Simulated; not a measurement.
# C3H10OTi: a spread of methods and bases, part 2 of 2

Gaussian basis; the settings change from run to run.

## 9. PBE-QIDH/6-31G

Set apart from the defaults: a grid of angular degree 23, high accuracy, the search for lower states set to full.

Input file in.yaml:

```yaml
crystal:
  periodic: [false, false, false]
  atoms:
    - {symbol: C, position_ang: [-1.829934, 0.642469, 0.233595]}
    - {symbol: Ti, position_ang: [0.173921, 0.303712, -0.144377]}
    - {symbol: C, position_ang: [1.046864, -0.327263, 1.619938]}
    - {symbol: C, position_ang: [0.315451, -1.236978, -1.514146]}
    - {symbol: O, position_ang: [0.966890, 1.761212, -0.762065]}
    - {symbol: H, position_ang: [-2.265490, -0.269494, 0.659697]}
    - {symbol: H, position_ang: [-1.969267, 1.462862, 0.945017]}
    - {symbol: H, position_ang: [-2.363269, 0.886247, -0.691354]}
    - {symbol: H, position_ang: [0.943341, 0.431214, 2.403003]}
    - {symbol: H, position_ang: [0.545267, -1.244485, 1.951591]}
    - {symbol: H, position_ang: [2.111274, -0.540655, 1.477652]}
    - {symbol: H, position_ang: [-0.216200, -2.112353, -1.122513]}
    - {symbol: H, position_ang: [1.363037, -1.507322, -1.683742]}
    - {symbol: H, position_ang: [-0.130715, -0.951855, -2.472411]}
    - {symbol: H, position_ang: [1.287029, 2.651989, -0.870387]}
basis:
  gaussian: {orbitals: 6-31G, final_grid: {core_spheres: 8, valence_spheres: 7, degree: 23}}
hamiltonian: {xc: {name: PBE-QIDH}}
accuracy: high
scf: {lower_state_search: full}
output: {forces: true}
```

On the command line:

```bash
$ dft run in.yaml --threads 4 --pin off --events-out ev --progress --plain --max-ram 11315MiB
```

Output (excerpt; [...] marks lines left out):

```text
Functional definition: PBE-QIDH
  name "PBE-QIDH"
  cite "Brémond, Sancho-García, Pérez-Jiménez & Adamo, J. Chem. Phys. 141, 031101 (2014) doi:10.1063/1.4890314"
  cite "Perdew, Burke & Ernzerhof, Phys. Rev. Lett. 77, 3865 (1996) doi:10.1103/PhysRevLett.77.3865"
[...]
2323 factors; integrals over basis functions are off by at most 4.2e-9 eV
[...]
mean field -28405.92747141 eV, -1043.8985803452 hartree, gradient 4.5e-8 eV, S^2 0.000000; 3 other end points of the search recorded, 0 dependent functions left out
9 core orbitals not correlated: weight in the atoms' cores, before any rotation towards them, 1.000 or more for the frozen orbitals, at most 0.000 for the correlated occupied ones
reference -28405.92747439 eV, -1043.8985804546 hartree; 20, 20 occupied and 56, 56 virtual orbitals, 2323 factors
second order -20.88130061 eV of doubles, -0.00000000 eV of singles
[...]
Atom 5 at    -2.265490    -0.269494     0.659697 Å, force    -0.003025    -0.021395     0.012201 eV/Å
Atom 6 at    -1.969267     1.462862     0.945017 Å, force     0.027396     0.012786     0.017031 eV/Å
Atom 7 at    -2.363269     0.886247    -0.691354 Å, force     0.023099    -0.003266    -0.031807 eV/Å
Atom 8 at     0.943341     0.431214     2.403003 Å, force    -0.020846     0.027312    -0.005300 eV/Å
Atom 9 at     0.545267    -1.244485     1.951591 Å, force    -0.015243    -0.019730     0.003154 eV/Å
Atom 10 at     2.111274    -0.540655     1.477652 Å, force     0.008510     0.002736    -0.039384 eV/Å
Atom 11 at    -0.216200    -2.112353    -1.122513 Å, force    -0.015351    -0.018181     0.013021 eV/Å
Atom 12 at     1.363037    -1.507322    -1.683742 Å, force     0.023880     0.025100     0.025620 eV/Å
Atom 13 at    -0.130715    -0.951855    -2.472411 Å, force    -0.017429     0.037843     0.005662 eV/Å
Atom 14 at     1.287029     2.651989    -0.870387 Å, force     0.145211     0.158436    -0.164157 eV/Å
Dipole moment:     0.083015     0.289916    -0.002401 e Å
```

Wall time 10 s (4 threads of Arm Neoverse V1, shared host).

Largest force 0.270 eV/Å, dipole 1.45 D.

## 10. SVWN5/ANO-RCC-VTZP

Set apart from the defaults: multiplicity 3.

in.yaml, as its differences from that of step 9:

```diff
@@ -19,6 +19,5 @@
 basis:
-  gaussian: {orbitals: 6-31G, final_grid: {core_spheres: 8, valence_spheres: 7, degree: 23}}
-hamiltonian: {xc: {name: PBE-QIDH}}
-accuracy: high
-scf: {lower_state_search: full}
+  gaussian: {orbitals: ANO-RCC-VTZP}
+magnetization: {spin_polarized: true, initial_magnetization: 2}
+hamiltonian: {xc: {name: SVWN5}}
 output: {forces: true}
```

The command is unchanged.

Output (excerpt; [...] marks lines left out):

```text
Functional definition: SVWN5
  name "SVWN5"
  cite "Dirac, Proc. Camb. Phil. Soc. 26, 376 (1930) doi:10.1017/S0305004100016108"
  cite "Slater, Phys. Rev. 81, 385 (1951) doi:10.1103/PhysRev.81.385"
  cite "Vosko, Wilk & Nusair, Can. J. Phys. 58, 1200 (1980) doi:10.1139/p80-159"
[...]
1954 factors; their error is unknown
[...]
mean field -28456.29620241 eV, -1045.7495970682 hartree, gradient 2.5e-6 eV, S^2 2.002842; 8 other end points of the search recorded, 0 dependent functions left out
[...]
reference -28456.29630999 eV, -1045.7496010217 hartree; 30, 28 occupied and 289, 291 virtual orbitals, 1954 factors
Total energy: -28456.29630999 eV, -1045.7496010217 hartree
Relativity: scalar
Atom 0 at    -1.829934     0.642469     0.233595 Å, force    -1.146391    -0.044541     0.238700 eV/Å
Atom 1 at     0.173921     0.303712    -0.144377 Å, force     0.063353     0.459480    -0.933215 eV/Å
[...]
Atom 5 at    -2.265490    -0.269494     0.659697 Å, force     0.009646    -0.279177     0.123300 eV/Å
Atom 6 at    -1.969267     1.462862     0.945017 Å, force     0.210012     0.197665     0.175634 eV/Å
Atom 7 at    -2.363269     0.886247    -0.691354 Å, force     0.027230     0.070473    -0.401954 eV/Å
Atom 8 at     0.943341     0.431214     2.403003 Å, force    -0.172128     0.325066     0.037849 eV/Å
Atom 9 at     0.545267    -1.244485     1.951591 Å, force    -0.335621    -0.137515    -0.242640 eV/Å
Atom 10 at     2.111274    -0.540655     1.477652 Å, force     0.291106    -0.000113    -0.301504 eV/Å
Atom 11 at    -0.216200    -2.112353    -1.122513 Å, force    -0.154020    -0.215961     0.158220 eV/Å
Atom 12 at     1.363037    -1.507322    -1.683742 Å, force     0.290599     0.105210     0.103177 eV/Å
Atom 13 at    -0.130715    -0.951855    -2.472411 Å, force    -0.171429     0.256090    -0.181927 eV/Å
Atom 14 at     1.287029     2.651989    -0.870387 Å, force     0.154370     0.649888     0.003125 eV/Å
Dipole moment:     0.040638     0.067725     0.163471 e Å
```

Wall time 85 s (4 threads of Arm Neoverse V1, shared host); peak memory 2.3 GiB.

Largest force 1.917 eV/Å, dipole 0.87 D, ⟨S²⟩ 2.003.

## 11. All runs side by side

```csv
level,charge,multiplicity,geometry,functions,energy (eV),time
PBE0/6-31G*,0,1,relaxed,116,-28423.643,3.1 s
wPBEh/def2-mTZVPP,0,1,relaxed,164,-28428.492,3 s
B3LYP/def2-TZVPP,0,1,"shaken, point charge",328,-28438.054,12 s
r2SCANh/6-31G,0,1,"relaxed, point charge",85,-28430.448,7.5 s
PBE0-DH/cc-pVDZ,0,1,shaken,149,-28416.419,23 s
revPBE/cc-pVTZ,0,3,"relaxed, point charge",328,-28433.703,2 min
BHLYP/def2-mTZVPP,0,1,relaxed,164,-28434.768,4.3 s
PBE-QIDH/6-31G,0,1,relaxed,85,-28412.888,10 s
SVWN5/ANO-RCC-VTZP,0,3,relaxed,319,-28456.296,85 s
```

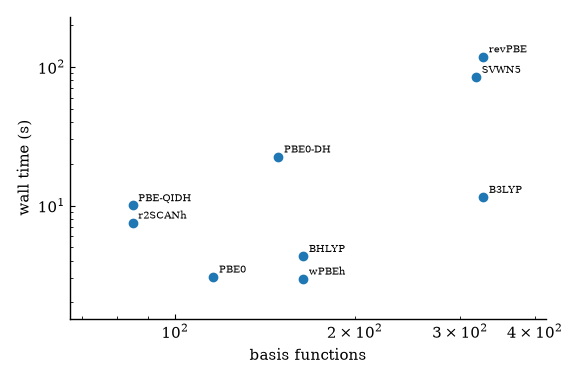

Wall time against the number of basis functions (shared host).

## 12. Results

What follows sums up all 2 parts.

| quantity | value |
| --- | --- |
| runs | 9 |
| quickest | wPBEh/def2-mTZVPP, 3 s |
| slowest | revPBE/cc-pVTZ, 2 min |
| spread of total energies, same state and geometry | 21.9 eV |
| dipole, same state and geometry | 1.10 to 1.45 D |

Run time spans a factor of 40, from wPBEh/def2-mTZVPP to revPBE/cc-pVTZ. The jobs differ in tasks and options as well as level. Total energies at one charge and spin differ by 22 eV between levels, so only differences within one level mean anything. At the PBE0-D4/def2-TZVP geometry and in the same state, the sound runs without point charges leave forces up to 0.74 eV/Å (BHLYP/def2-mTZVPP), against 14.7 eV/Å where the atoms were moved. At that geometry and state the dipole changes by 32 % between the lowest and highest value.
